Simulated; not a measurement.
## MgO (Periclase, Fm-3m): free strain along [010] against strain, fitted and tested on a withheld row

The database entry behind the starting cell differs from later determinations by our own check (about 0.1 % long), so it need not match the best structure at ambient conditions.

System: MgO (Periclase, Fm-3m), 1 O and 1 Mg in the cell. From the study “MgO (Periclase, Fm-3m) under uniaxial strain along [001]”.

Method: DFT PBEsol, scalar-relativistic, plane waves, PAW; PAW set soft_1. Settings shared by all rows: cutoff 420 eV. The PAW files were made for PBE; the program adapts parts of them to the functional of the run, but their partial waves stay those of PBE, an approximation that was not tested in this session. Only the zone centre was solved, so an instability at another wavevector cannot show here.

Stress is positive in compression; energies are extrapolated to zero smearing, and E0 is that at rest; the edges not held and the atoms are relaxed in each cell.

The table, with one value held back:

```tsv
strain (%)	free strain along [010] (%)
-4	1.029
-3	0.753
-2	?
-1	0.239
0	0.000
1	-0.232
2	-0.451
3	-0.661
4	-0.862
```

Q: Choose a law, fit it, and give the withheld free strain along [010] (strain = -2 %).

**Law.** A free edge answers a strain in proportion at first, so a cubic holds the ratio and its change. In symbols, y = c0 + c1 x + c2 x² + c3 x³, both in %, with free strain along [010] in %.

**Fit.** Least squares on 8 rows gives c0 = -0.0012831, c1 = -0.23505, c2 = 0.0052859 and c3 = -8.0921e-5.

```tsv
strain (%)	computed	fit	computed − fit
-4	1.029	1.0287	0.0003
-3	0.753	0.7536	-0.0006
-1	0.239	0.2391	-0.0001
0	0.000	-0.0013	0.0013
1	-0.232	-0.2311	-0.0009
2	-0.451	-0.4509	-0.0001
3	-0.661	-0.6610	0.0000
4	-0.862	-0.8621	0.0001
```

At zero strain the ratio is −c1 = 0.235, the Poisson ratio for this pair of directions.

**Prediction.** At strain = -2 % the law predicts 0.4906 %. The computed value is 0.490 %, within one unit of its last digit of the prediction. The row lies between fitted rows, so this is an interpolation. The miss is of the size of the rounding of the printed values.

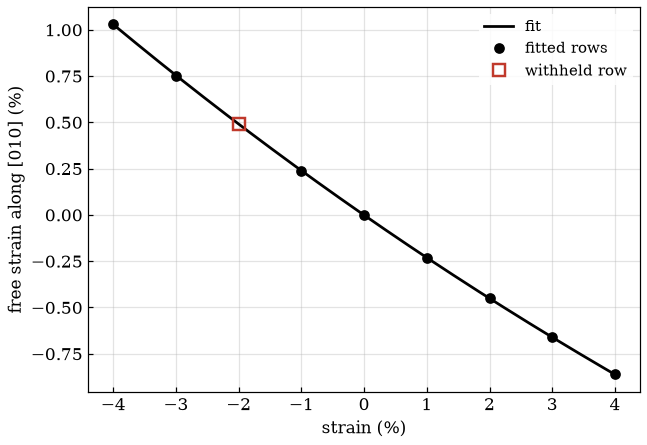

The rows, the fitted law and the withheld row.

Wall times in the study that this comes from, which may hold more runs than are used here (PBEsol, MgO, 2 atoms, cutoff 420 eV), all on 4 threads of Intel Xeon at 2.50GHz (Skylake/Cascade Lake), shared host:

| run | k-mesh | runs | wall time |
| --- | --- | --- | --- |
| cell relaxation | 10×10×10 | 1 | 14 s |
| cell relaxation | 12×12×12 | 9 | 9 to 27 s each |
| DFPT phonons | 12×12×12 | 9 | 34 to 66 s each |

[Logs are printed without paths, hosts, clocks, repeated set-up lines and the standing remarks that a program may print on its own settings, such as how far it seeks lower states.]

[Hosts, paths, dates, database ids (printed as entryN), source tags and the programs' standing remarks are cut or masked in the printed files.]
